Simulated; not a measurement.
# ZrSiO4 (I4_1/a): converging the G0W0 gap, part 2 of 2

How do accuracy and time trade against each other in G0W0 on ZrSiO4 (I4_1/a)?

G0W0 on LDA, plane waves, PAW; PAW set soft_1. Known limits of the many-body steps: not at the basis limit; no spin-orbit coupling.

So far. Step 4 (645 empty bands, screening to 180 eV): Against the run with 4×4×4 mesh, 300 empty bands, screening to 108 eV, PAW set soft_1 files, the gap moves by +0.09 eV.

**5. Changing the frequency model: 4×4×4 mesh, 645 empty bands, screening to 180 eV, plasmon pole, PAW set soft_1 files**

A plasmon pole stands in for the full frequency dependence of the screening; this run shows what that costs in accuracy.

input.yaml reads:

```yaml
crystal:
  lattice:
    - [-2.367, 2.367, 5.255]
    - [2.367, -2.367, 5.255]
    - [2.367, 2.367, -5.255]
  atoms:
    - { symbol: Zr, position: [0.5, 0.5, 0.0] }
    - { symbol: Zr, position: [0.25, 0.75, 0.5] }
    - { symbol: Si, position: [0.0, 0.0, 0.0] }
    - { symbol: Si, position: [0.75, 0.25, 0.5] }
    - { symbol: O, position: [0.2361083214, 0.3372749284, 0.418082144] }
    - { symbol: O, position: [0.0872749284, 0.1691927844, 0.601166607] }
    - { symbol: O, position: [0.9191927844, 0.8180261774, 0.581917856] }
    - { symbol: O, position: [0.5680261774, 0.4861083214, 0.398833393] }
    - { symbol: O, position: [0.5138916786, 0.9127250716, 0.081917856] }
    - { symbol: O, position: [0.6627250716, 0.0808072156, 0.898833393] }
    - { symbol: O, position: [0.8308072156, 0.4319738226, 0.918082144] }
    - { symbol: O, position: [0.1819738226, 0.7638916786, 0.101166607] }
kpoints:
  mp_grid: { grid: [4, 4, 4] }
hamiltonian:
  xc: lda
  pseudopotentials: { kind: paw, paw: { folder: soft_1 }, xc_functional: pbe }
scf:
  occupations: { method: fixed }
gw:
  n_empty_bands: 645
  ecut_chi: 180.0
  qp_bands: [v4, c4]
  qp_kpoints: band_edges
  screening: { model: godby_needs }
```

Command:

```console
dft run input.yaml --threads 3 --pin off --max-ram 92160MiB --backend cuda --events-out ev --progress --plain --runs-dir out --devices 1 --max-vram 13GiB
```

Numbers of over 12 decimals in the logs are rounded to 6 here.

What it wrote:

```text
GPUs: using 1 of 1 available (devices: 1).
[...]
GPU FFT provider: cuFFT
GPU libraries: cuBLAS 13.8.2, cuFFT 12.4.0, cuSOLVER 12.3.4
Crystal: 12 atoms, lattice volume = 117.769 Å³
Basis set: ecut = 420 eV, 2273 PW (Γ)
Bands: 52, of which v1, the nominal top of the filled ones, is band 40 counted from 1 (39 counted from 0)
Symmetry: 8 space group operations
[...]
k-points: 14 of 64
[...]
0    44     15.6502   -12.4244    -5.2153   -19.1456  0.8253    17.1672    17.1559  root
[...]
13    41     14.2739   -11.3737    -5.4575   -18.3245  0.8275    15.7755    15.7672  root
    13    42     14.2739   -11.3737    -5.4575   -18.3245  0.8275    15.7755    15.7672  root
    13    43     15.5236   -12.7292    -5.3592   -19.6351  0.8237    17.0810    17.0702  root
    13    44     15.5236   -12.7292    -5.3592   -19.6351  0.8237    17.0810    17.0702  root
[key lines of the parts left out:]
SCF converged after 8 iterations
Free energy (F): -13832.932732 eV
Fermi energy:    9.749358 eV
```

Wall time 2.7 min (1 × NVIDIA H100 80GB HBM3 (shared by 6 runs) with 3 threads of AMD EPYC 7R13 (Zen 3), shared host); peak memory 5.9 GiB; 6.1 min of CPU time.

This step gave:

* bands summed: 685
* plasmon-pole fit frequency: 30.60 eV
* RPA ε∞ on this mesh (eigenvalues): 4.391, 4.454, 4.454
* plane waves in the screening matrix: 631
* G0W0 gap on the mesh: 6.359 eV
* k of the valence top: 0, 0, 0
* k of the conduction bottom: 0, 0.25, -0.5
* starting gap on the mesh: 4.231 eV
* least direct G0W0 gap on the computed points: 6.465 eV

Against the run with 4×4×4 mesh, 645 empty bands, screening to 180 eV, PAW set soft_1 files, the gap moves by +0.008 eV.

**6. Changing the files and raising the bands: 4×4×4 mesh, 957 empty bands, screening to 234 eV, hard PAW files**

Other atomic data (hard PAW) test the pseudisation: the cutoff goes from 420 to 930 eV, with the same valence electrons. Bands and screening cutoff change too, so the step is no clean test of the files.

This step: G0W0 on LDA, plane waves, PAW.

input.yaml: that of step 5 with these lines changed.

```diff
@@ -22,3 +22,3 @@
   xc: lda
-  pseudopotentials: { kind: paw, paw: { folder: soft_1 }, xc_functional: pbe }
+  pseudopotentials: { kind: paw, source: dft }
 scf:
@@ -26,6 +26,6 @@
 gw:
-  n_empty_bands: 645
-  ecut_chi: 180.0
+  n_empty_bands: 957
+  ecut_chi: 234.0
   qp_bands: [v4, c4]
   qp_kpoints: band_edges
-  screening: { model: godby_needs }
+  screening: { model: contour_deformation }
```

What it wrote:

```text
GPUs: using 1 of 1 available (devices: 1).
[...]
GPU FFT provider: cuFFT
GPU libraries: cuBLAS 13.8.2, cuFFT 12.4.0, cuSOLVER 12.3.4
Crystal: 12 atoms, lattice volume = 117.769 Å³
Basis set: ecut = 930 eV, 7623 PW (Γ)
Bands: 52, of which v1, the nominal top of the filled ones, is band 40 counted from 1 (39 counted from 0)
Symmetry: 8 space group operations
[...]
k-points: 14 of 64
[...]
0    44     15.6379   -12.4313    -5.4873   -19.1575  0.7922    16.8957    16.8767  root
[...]
13    41     14.2624   -11.3810    -5.6930   -18.3341  0.7947    15.5423    15.5224  root
    13    42     14.2624   -11.3810    -5.6930   -18.3341  0.7947    15.5423    15.5224  root
    13    43     15.5119   -12.7235    -5.6362   -19.6359  0.7900    16.8086    16.7881  root
    13    44     15.5119   -12.7235    -5.6362   -19.6359  0.7900    16.8086    16.7881  root
[key lines of the parts left out:]
SCF converged after 8 iterations
Free energy (F): -13834.016165 eV
Fermi energy:    9.738243 eV
```

The job ended after 3.7 min (1 × NVIDIA H100 80GB HBM3 (shared by 6 runs) with 3 threads; peak memory 5 GiB; 6.8 min of CPU time).

Numbers from this step:

```yaml
bands_summed: 997
rpa_eps_infinity_on_this_mesh_eigenvalues: 4.384, 4.447, 4.447
plane_waves_in_the_screening_matrix: 957
g0w0_gap_on_the_mesh: 6.444 eV
k_of_the_valence_top: 0, 0, 0
k_of_the_conduction_bottom: 0, 0.25, -0.5
starting_gap_on_the_mesh: 4.228 eV
least_direct_g0w0_gap_on_the_computed_points: 6.535 eV
```

Against the run with 4×4×4 mesh, 645 empty bands, screening to 180 eV, PAW set soft_1 files, the gap moves by +0.09 eV.

**7. Convergence and cost**

Times are wall times on 1 × NVIDIA H100 80GB HBM3 (shared by 6 runs) with 3 threads of AMD EPYC 7R13 (Zen 3), shared host, good to a factor of about two.

```csv
mesh,files,frequency,bands summed,cutoff (eV),start (eV),G0W0 (eV),time,host memory (GiB)
4×4×4,PAW set soft_1,contour deformation,146,54,4.231,6.399,31 s,1.1
4×4×4,PAW set soft_1,contour deformation,340,108,4.231,6.259,36 s,1.4
4×4×4,PAW set soft_1,contour deformation,685,180,4.231,6.351,68 s,2.4
4×4×4,PAW set soft_1,plasmon pole,685,180,4.231,6.359,2.7 min,5.9
4×4×4,hard PAW,contour deformation,997,234,4.228,6.444,3.7 min,5.0
```

The parts of the quasiparticle energy at the two band edges (eV; QP = start + Σx + Σc − Vxc):

```csv
run,edge,start,Σx,Σc,Vxc,Z,QP
146 bands,valence top,9.75,-26.72,5.06,-21.40,0.78,9.49
146 bands,conduction bottom,13.98,-11.10,-4.83,-17.84,0.81,15.89
340 bands,valence top,9.75,-26.72,4.79,-21.40,0.77,9.23
340 bands,conduction bottom,13.98,-11.10,-5.23,-17.84,0.80,15.48
685 bands,valence top,9.75,-26.72,4.53,-21.40,0.77,8.97
685 bands,conduction bottom,13.98,-11.10,-5.40,-17.84,0.80,15.32
```

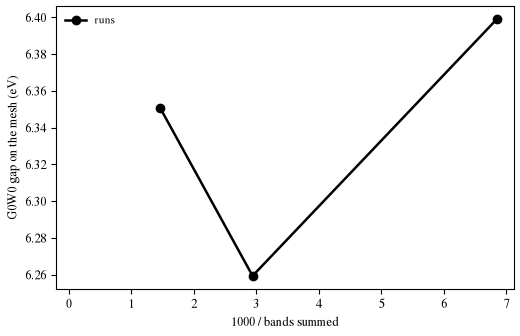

The gap against one over the number of bands.

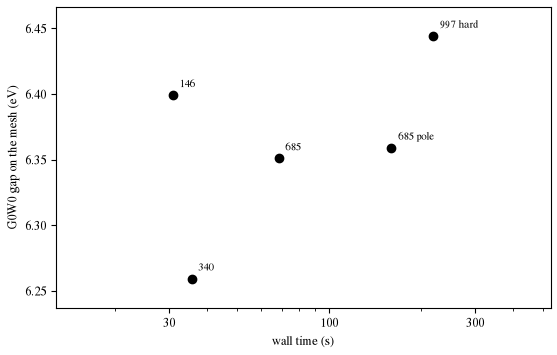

Result against wall time.

**8. Results**

- 146 bands, 54 eV: 6.399 eV
- 340 bands, 108 eV: 6.259 eV
- 685 bands, 180 eV: 6.351 eV
- mesh and start: 4×4×4, LDA

In words: From 146 to 685 bands the gap moves by −0.05 eV while the time grows 2.2-fold. Σc changes by −0.53 eV at the valence top and −0.57 eV at the conduction bottom, so the levels themselves move more than the gap between them. The gap turns back along the series, so no limit is drawn from it. The plasmon-pole model gives +0.01 eV against contour deformation, 0 % of the correction, and saved no time in this program. With hard PAW files and 997 bands the gap is 6.44 eV. The many-body steps are scalar-relativistic: spin-orbit coupling is not in them.

[Paths, hosts, dates, memory and timing lines, banners, echoed tables and standing remarks are left out of the program output.]

[Logs are printed without paths, hosts, clocks, repeated set-up lines and the standing remarks that a program may print on its own settings, such as how far it seeks lower states.]

[Runs of the session that timed out or met a known fault of the program may be left out.]

[Cells called generated may have been cut or substituted from an entry of the Crystallography Open Database or the Materials Project.]

[Hosts, paths, dates, database ids (printed as entryN), source tags and the programs' standing remarks are cut or masked in the printed files.]
